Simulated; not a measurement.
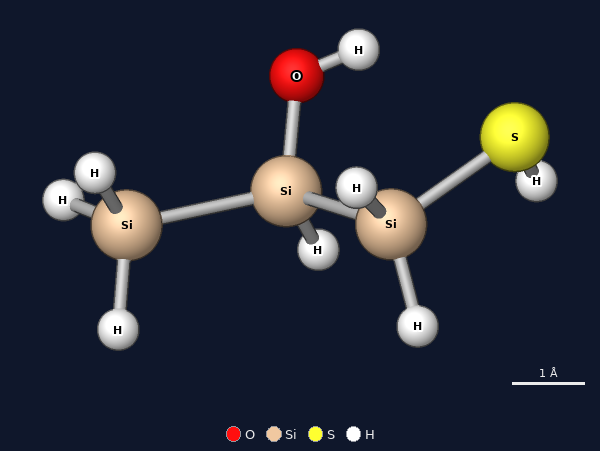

The structure as given in the input (ball-and-stick view, seen at a tilt). Bond lengths as drawn: H–O 0.96 Å, H–S 1.34 Å, H–Si 1.49 to 1.50 Å, O–Si 1.66 Å, Si–Si 2.34 to 2.35 Å and S–Si 2.16 Å.

## Molecular dynamics of Si3H8SO (part 1 of 2)

System: Si3H8SO.
Method: RKS revPBE-d3bj/def2-SVP.

The geometry comes from this level: PBE0-D4/def2-TZVP.

## The input
```yaml
crystal:
  periodic: [false, false, false]
  atoms:
    - {symbol: O, position_ang: [-0.494530, 0.439850, 1.847648]}
    - {symbol: Si, position_ang: [-0.348193, -0.433158, 0.447917]}
    - {symbol: Si, position_ang: [1.511070, -1.839398, 0.620724]}
    - {symbol: Si, position_ang: [-0.210135, 1.137857, -1.288003]}
    - {symbol: S, position_ang: [-1.585509, 2.702961, -0.717116]}
    - {symbol: H, position_ang: [-0.933872, 1.290540, 1.744408]}
    - {symbol: H, position_ang: [-1.571070, -1.254833, 0.186331]}
    - {symbol: H, position_ang: [1.617815, -2.624979, -0.640007]}
    - {symbol: H, position_ang: [1.381868, -2.782510, 1.763235]}
    - {symbol: H, position_ang: [2.751111, -1.036181, 0.788586]}
    - {symbol: H, position_ang: [-0.523280, 0.610679, -2.643509]}
    - {symbol: H, position_ang: [1.100741, 1.836682, -1.329759]}
    - {symbol: H, position_ang: [-2.675717, 1.917689, -0.765757]}
basis:
  gaussian: {orbitals: def2-SVP}
hamiltonian: {xc: {name: revPBE}, dispersion: d3bj}
md: {timestep: 0.5 fs, n_steps: 50, ensemble: nvt_langevin, temperature: 300, initial_velocities: maxwell_boltzmann, friction: 0.01, seed: 396}
```

Launch command:
```bash
dft run in.yaml --threads 4 --pin off --events-out ev --progress --plain --max-ram 10444MiB
```

## Output
```
Functional definition: revPBE
  name "revPBE"
  cite "Zhang & Yang, Phys. Rev. Lett. 80, 890 (1998) doi:10.1103/PhysRevLett.80.890"
  cite "Perdew, Burke & Ernzerhof, Phys. Rev. Lett. 77, 3865 (1996) doi:10.1103/PhysRevLett.77.3865"
  parameter kappa = 1.245
  parameter beta = 0.06672455060314922
  exchange = pbe_x(kappa = kappa, mu = beta*pi^2/3)
  correlation = pbe_c(beta = beta)
1400 factors; their error is unknown
mean field evaluation 1: about -36621.5340 eV, gradient 5.3e1 eV
mean field evaluation 2: about -36587.8671 eV, gradient 1.4e2 eV
mean field evaluation 4: about -36626.9329 eV, gradient 5.8e0 eV
mean field evaluation 8: about -36627.0608 eV, gradient 1.3e-1 eV
mean field evaluation 16: about -36626.9440 eV, gradient 1.5e-4 eV
mean field -36626.94397714 eV, -1346.0153645254 hartree, gradient 4.5e-5 eV, S^2 0.000000; 0 other end points of the search recorded, 0 dependent functions left out
the calculation of the forces begins
reference -36626.94403003 eV, -1346.0153664692 hartree; 37, 37 occupied and 89, 89 virtual orbitals, 1400 factors
md step     0: t =     0.00 fs  T =   276.9 K  F+E_penalty+E_count = -36627.79953118 eV  E_kin = 0.465336 eV  (27 SCF iters)
these checks for a lower state are left out or cut short: starts, cluster_reference, orbital_swaps, neighbouring_geometries, increment
1400 factors; their error is unknown
mean field -36626.92831876 eV, -1346.0147890908 hartree, gradient 1.0e-5 eV, S^2 0.000000; 0 other end points of the search recorded, 0 dependent functions left out
the calculation of the forces begins
reference -36626.92837161 eV, -1346.0147910329 hartree; 37, 37 occupied and 89, 89 virtual orbitals, 1400 factors
md step     1: t =     0.50 fs  T =   272.1 K  F+E_penalty+E_count = -36627.78365847 eV  E_kin = 0.457290 eV  (29 SCF iters)
[... from here on the SCF iterations and repeated set-up lines of each step are left out, up to the last step ...]
md step     2: t =     1.00 fs  T =   271.1 K  F+E_penalty+E_count = -36627.76369697 eV  E_kin = 0.455624 eV  (30 SCF iters)
md step     3: t =     1.50 fs  T =   244.4 K  F+E_penalty+E_count = -36627.74780989 eV  E_kin = 0.410719 eV  (31 SCF iters)
md step     4: t =     2.00 fs  T =   226.7 K  F+E_penalty+E_count = -36627.73923091 eV  E_kin = 0.380958 eV  (31 SCF iters)
md step     5: t =     2.50 fs  T =   228.1 K  F+E_penalty+E_count = -36627.73677393 eV  E_kin = 0.383247 eV  (30 SCF iters)
md step     6: t =     3.00 fs  T =   241.4 K  F+E_penalty+E_count = -36627.73299946 eV  E_kin = 0.405565 eV  (30 SCF iters)
md step     7: t =     3.50 fs  T =   226.1 K  F+E_penalty+E_count = -36627.71982330 eV  E_kin = 0.379960 eV  (29 SCF iters)
md step     8: t =     4.00 fs  T =   207.8 K  F+E_penalty+E_count = -36627.69622688 eV  E_kin = 0.349142 eV  (29 SCF iters)
md step     9: t =     4.50 fs  T =   182.4 K  F+E_penalty+E_count = -36627.66605943 eV  E_kin = 0.306502 eV  (29 SCF iters)
md step    10: t =     5.00 fs  T =   159.1 K  F+E_penalty+E_count = -36627.63305338 eV  E_kin = 0.267340 eV  (30 SCF iters)
md step    11: t =     5.50 fs  T =   151.3 K  F+E_penalty+E_count = -36627.59948989 eV  E_kin = 0.254296 eV  (30 SCF iters)
md step    12: t =     6.00 fs  T =   140.6 K  F+E_penalty+E_count = -36627.56804653 eV  E_kin = 0.236207 eV  (30 SCF iters)
md step    13: t =     6.50 fs  T =   129.3 K  F+E_penalty+E_count = -36627.54121041 eV  E_kin = 0.217222 eV  (30 SCF iters)
md step    14: t =     7.00 fs  T =   119.6 K  F+E_penalty+E_count = -36627.52118502 eV  E_kin = 0.200912 eV  (30 SCF iters)
md step    15: t =     7.50 fs  T =   122.2 K  F+E_penalty+E_count = -36627.50734275 eV  E_kin = 0.205371 eV  (30 SCF iters)
md step    16: t =     8.00 fs  T =   118.5 K  F+E_penalty+E_count = -36627.49703772 eV  E_kin = 0.199144 eV  (30 SCF iters)
md step    17: t =     8.50 fs  T =   109.6 K  F+E_penalty+E_count = -36627.48834330 eV  E_kin = 0.184097 eV  (30 SCF iters)
md step    18: t =     9.00 fs  T =   108.9 K  F+E_penalty+E_count = -36627.47905383 eV  E_kin = 0.182967 eV  (29 SCF iters)
md step    19: t =     9.50 fs  T =   103.6 K  F+E_penalty+E_count = -36627.46891527 eV  E_kin = 0.174136 eV  (30 SCF iters)
md step    20: t =    10.00 fs  T =    97.0 K  F+E_penalty+E_count = -36627.46062745 eV  E_kin = 0.162960 eV  (29 SCF iters)
md step    21: t =    10.50 fs  T =    90.3 K  F+E_penalty+E_count = -36627.46087543 eV  E_kin = 0.151730 eV  (30 SCF iters)
md step    22: t =    11.00 fs  T =    94.7 K  F+E_penalty+E_count = -36627.47399868 eV  E_kin = 0.159195 eV  (30 SCF iters)
md step    23: t =    11.50 fs  T =   115.3 K  F+E_penalty+E_count = -36627.49671093 eV  E_kin = 0.193722 eV  (30 SCF iters)
md step    24: t =    12.00 fs  T =   126.1 K  F+E_penalty+E_count = -36627.52204211 eV  E_kin = 0.211899 eV  (30 SCF iters)
md step    25: t =    12.50 fs  T =   144.9 K  F+E_penalty+E_count = -36627.54380596 eV  E_kin = 0.243538 eV  (30 SCF iters)
md step    26: t =    13.00 fs  T =   139.4 K  F+E_penalty+E_count = -36627.55913496 eV  E_kin = 0.234271 eV  (30 SCF iters)
md step    27: t =    13.50 fs  T =   140.6 K  F+E_penalty+E_count = -36627.56770570 eV  E_kin = 0.236304 eV  (30 SCF iters)
md step    28: t =    14.00 fs  T =   142.1 K  F+E_penalty+E_count = -36627.57278458 eV  E_kin = 0.238746 eV  (30 SCF iters)
md step    29: t =    14.50 fs  T =   142.0 K  F+E_penalty+E_count = -36627.57802173 eV  E_kin = 0.238680 eV  (30 SCF iters)
md step    30: t =    15.00 fs  T =   145.9 K  F+E_penalty+E_count = -36627.58795670 eV  E_kin = 0.245228 eV  (30 SCF iters)
md step    31: t =    15.50 fs  T =   155.5 K  F+E_penalty+E_count = -36627.60505687 eV  E_kin = 0.261313 eV  (30 SCF iters)
md step    32: t =    16.00 fs  T =   164.0 K  F+E_penalty+E_count = -36627.62747386 eV  E_kin = 0.275649 eV  (30 SCF iters)
md step    33: t =    16.50 fs  T =   176.3 K  F+E_penalty+E_count = -36627.65468967 eV  E_kin = 0.296243 eV  (30 SCF iters)
md step    34: t =    17.00 fs  T =   183.4 K  F+E_penalty+E_count = -36627.68216749 eV  E_kin = 0.308128 eV  (30 SCF iters)
md step    35: t =    17.50 fs  T =   192.8 K  F+E_penalty+E_count = -36627.70300359 eV  E_kin = 0.323966 eV  (30 SCF iters)
md step    36: t =    18.00 fs  T =   201.8 K  F+E_penalty+E_count = -36627.71488656 eV  E_kin = 0.339061 eV  (30 SCF iters)
md step    37: t =    18.50 fs  T =   195.6 K  F+E_penalty+E_count = -36627.71889622 eV  E_kin = 0.328739 eV  (30 SCF iters)
md step    38: t =    19.00 fs  T =   197.8 K  F+E_penalty+E_count = -36627.71652990 eV  E_kin = 0.332360 eV  (28 SCF iters)
md step    39: t =    19.50 fs  T =   185.8 K  F+E_penalty+E_count = -36627.71096109 eV  E_kin = 0.312163 eV  (30 SCF iters)
md step    40: t =    20.00 fs  T =   177.8 K  F+E_penalty+E_count = -36627.70809999 eV  E_kin = 0.298785 eV  (30 SCF iters)
md step    41: t =    20.50 fs  T =   174.8 K  F+E_penalty+E_count = -36627.70987377 eV  E_kin = 0.293734 eV  (30 SCF iters)
md step    42: t =    21.00 fs  T =   178.8 K  F+E_penalty+E_count = -36627.71335274 eV  E_kin = 0.300403 eV  (30 SCF iters)
md step    43: t =    21.50 fs  T =   172.3 K  F+E_penalty+E_count = -36627.71590637 eV  E_kin = 0.289457 eV  (30 SCF iters)
md step    44: t =    22.00 fs  T =   170.9 K  F+E_penalty+E_count = -36627.71408274 eV  E_kin = 0.287221 eV  (30 SCF iters)
md step    45: t =    22.50 fs  T =   158.6 K  F+E_penalty+E_count = -36627.70646377 eV  E_kin = 0.266510 eV  (30 SCF iters)
md step    46: t =    23.00 fs  T =   165.7 K  F+E_penalty+E_count = -36627.69558256 eV  E_kin = 0.278383 eV  (30 SCF iters)
md step    47: t =    23.50 fs  T =   152.2 K  F+E_penalty+E_count = -36627.68400609 eV  E_kin = 0.255816 eV  (30 SCF iters)
md step    48: t =    24.00 fs  T =   140.2 K  F+E_penalty+E_count = -36627.67414054 eV  E_kin = 0.235576 eV  (30 SCF iters)
md step    49: t =    24.50 fs  T =   121.7 K  F+E_penalty+E_count = -36627.66701871 eV  E_kin = 0.204456 eV  (30 SCF iters)
these checks for a lower state are left out or cut short: starts, cluster_reference, orbital_swaps, neighbouring_geometries, increment
1400 factors; their error is unknown
mean field -36626.80820539 eV, -1346.0103750060 hartree, gradient 1.2e-5 eV, S^2 0.000000; 0 other end points of the search recorded, 0 dependent functions left out
the calculation of the forces begins
reference -36626.80825815 eV, -1346.0103769446 hartree; 37, 37 occupied and 89, 89 virtual orbitals, 1400 factors
1400 factors; their error is unknown
mean field evaluation 416: about -36626.9152 eV, gradient 1.9e0 eV
mean field -36626.80820539 eV, -1346.0103750060 hartree, gradient 1.2e-5 eV, S^2 0.000000; 1 other end points of the search recorded, 0 dependent functions left out
the calculation of the forces begins
reference -36626.80825815 eV, -1346.0103769446 hartree; 37, 37 occupied and 89, 89 virtual orbitals, 1400 factors
md step    50: t =    25.00 fs  T =   127.3 K  F+E_penalty+E_count = -36627.66321609 eV  E_kin = 0.213971 eV  (28 SCF iters)
```

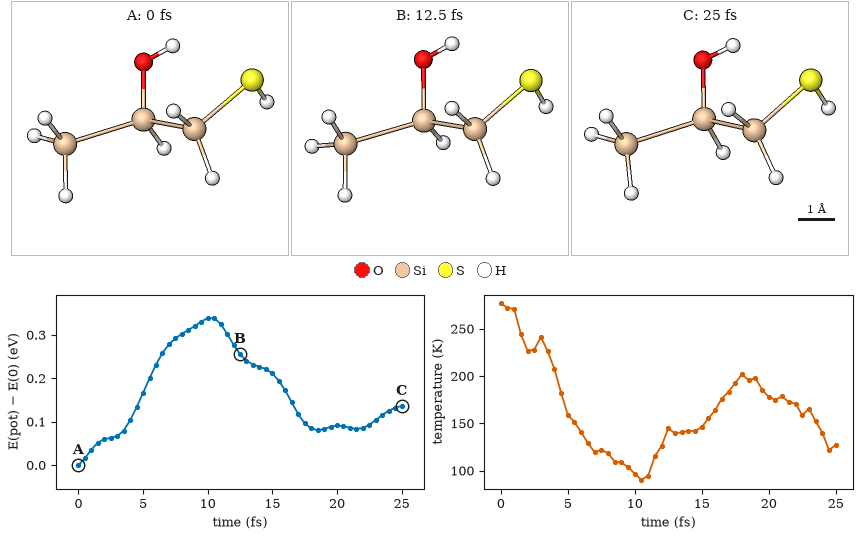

Frames of the molecular dynamics (ball-and-stick, seen at a tilt) above the curves, on which the letters mark them. The trajectory kept here has 51 frames over 25 fs. The temperature starts at 277 K, ranges from 90 to 277 K and averages 163 K over the second half. The potential energy ends 0.136 eV above its first value. After an unweighted best fit of the last frame on the first, the root-mean-square displacement is 0.13 Å, and H8 has moved furthest (0.22 Å).

```
Total energy: -36627.66326884 eV, -1346.0417980082 hartree
Atom 0 at    -0.469720     0.441861     1.908191 Å, force    -0.596928     1.126375    -0.365088 eV/Å
Atom 1 at    -0.391369    -0.449370     0.472648 Å, force    -0.230617    -0.886817    -0.676324 eV/Å
Atom 2 at     1.512337    -1.820064     0.564266 Å, force     0.641208     0.992246     0.432981 eV/Å
Atom 3 at    -0.218407     1.116241    -1.327494 Å, force     0.386677    -0.274048     0.105687 eV/Å
Atom 4 at    -1.576951     2.667361    -0.686198 Å, force    -0.493262     0.269543     0.128874 eV/Å
Atom 5 at    -0.851687     1.346854     1.694756 Å, force     0.295719    -0.848314     0.302380 eV/Å
Atom 6 at    -1.602139    -1.399151     0.155741 Å, force     0.434443     0.609893     0.313535 eV/Å
Atom 7 at     1.657861    -2.368757    -0.804951 Å, force    -0.021748    -0.574126    -0.268350 eV/Å
Atom 8 at     1.537298    -2.750552     1.741327 Å, force    -0.127005    -0.330395    -0.180394 eV/Å
Atom 9 at     2.772813    -0.958046     0.749863 Å, force    -0.421834    -0.122668    -0.050803 eV/Å
Atom 10 at    -0.505125     0.777788    -2.778119 Å, force     0.072049    -0.181373     0.228436 eV/Å
Atom 11 at     1.142265     1.754643    -1.223602 Å, force    -0.025601     0.040162    -0.081850 eV/Å
Atom 12 at    -2.665351     1.871173    -0.940367 Å, force     0.086899     0.179522     0.110916 eV/Å
Dipole moment:    -0.189264    -0.037944    -0.237578 e Å
```

## Trajectory as extended XYZ (Å, eV, eV/Å), 16 of the 51 frames kept, from step=0 to step=50
```
13
Properties=species:S:1:pos:R:3:forces:R:3 step=0 time_fs=0.0 energy=-36627.79953 temperature=276.9
O    -0.4945    0.4399    1.8476    0.2675   0.0255   1.1294
Si   -0.3482   -0.4332    0.4479    0.1448  -0.4406  -0.7466
Si    1.5111   -1.8394    0.6207   -0.1379   0.0900  -0.0172
Si   -0.2101    1.1379   -1.2880    0.0978  -0.2654   0.0189
S    -1.5855    2.7030   -0.7171    0.0979   0.6351   0.2019
H    -0.9339    1.2905    1.7444   -0.3162   0.6394  -0.1461
H    -1.5711   -1.2548    0.1863   -0.2548  -0.2100  -0.1150
H     1.6178   -2.6250   -0.6400    0.0262  -0.1759  -0.2796
H     1.3819   -2.7825    1.7632   -0.0284  -0.2092   0.2582
H     2.7511   -1.0362    0.7886    0.2744   0.1879   0.0376
H    -0.5233    0.6107   -2.6435   -0.0517  -0.1268  -0.3282
H     1.1007    1.8367   -1.3298    0.2834   0.1504   0.0035
H    -2.6757    1.9177   -0.7658   -0.4030  -0.3006  -0.0166
13
Properties=species:S:1:pos:R:3:forces:R:3 step=3 time_fs=1.5 energy=-36627.74781 temperature=244.4
O    -0.4951    0.4420    1.8577    0.9005  -1.2375   0.9188
Si   -0.3487   -0.4351    0.4455   -0.1107  -0.3345  -0.3937
Si    1.5141   -1.8340    0.6206   -0.4738  -0.4354  -0.5945
Si   -0.2147    1.1409   -1.2897    0.1938  -0.3241  -0.0488
S    -1.5825    2.6989   -0.7152    0.1818   0.8143   0.2236
H    -0.9153    1.2782    1.7586   -0.8610   1.7338  -0.2680
H    -1.5962   -1.2487    0.2213   -0.0819  -0.1421  -0.1504
H     1.5960   -2.6760   -0.6370    0.0477   0.2021  -0.0314
H     1.3806   -2.8359    1.6995   -0.0131  -0.1846   0.5182
H     2.7316   -1.0275    0.7725    0.5786   0.3152   0.0896
H    -0.5156    0.6229   -2.6558   -0.0438  -0.1151  -0.2542
H     1.0939    1.8470   -1.3205    0.2844   0.1155   0.0081
H    -2.6607    1.9116   -0.7774   -0.6025  -0.4076  -0.0175
13
Properties=species:S:1:pos:R:3:forces:R:3 step=7 time_fs=3.5 energy=-36627.71982 temperature=226.1
O    -0.4981    0.4425    1.8725    0.2153   0.1886   0.3718
Si   -0.3500   -0.4376    0.4412   -0.5576  -0.2358   0.0854
Si    1.5162   -1.8287    0.6189   -0.4778  -0.8744  -0.9989
Si   -0.2203    1.1446   -1.2910    0.5800  -0.3007  -0.2953
S    -1.5783    2.6954   -0.7135   -0.1447   0.7210   0.2433
H    -0.9176    1.3169    1.7689   -0.0371   0.0658  -0.1459
H    -1.6327   -1.2499    0.2717    0.2340   0.0075  -0.2193
H     1.5729   -2.7344   -0.6371    0.0913   0.6356   0.2158
H     1.3748   -2.9014    1.6313    0.0386  -0.0138   0.6507
H     2.7257   -0.9963    0.7553    0.4998   0.1621   0.0971
H    -0.5116    0.6351   -2.6772   -0.0022  -0.0443  -0.0301
H     1.1049    1.8660   -1.3127   -0.0228  -0.0896   0.0193
H    -2.6545    1.8907   -0.7933   -0.4167  -0.2220   0.0061
```

Cost: the run behind this (13 atoms in its input) took 85 s of wall time on 4 threads of Intel Xeon at 2.6 GHz. The host was shared, so the time is rough. The program was a development build.
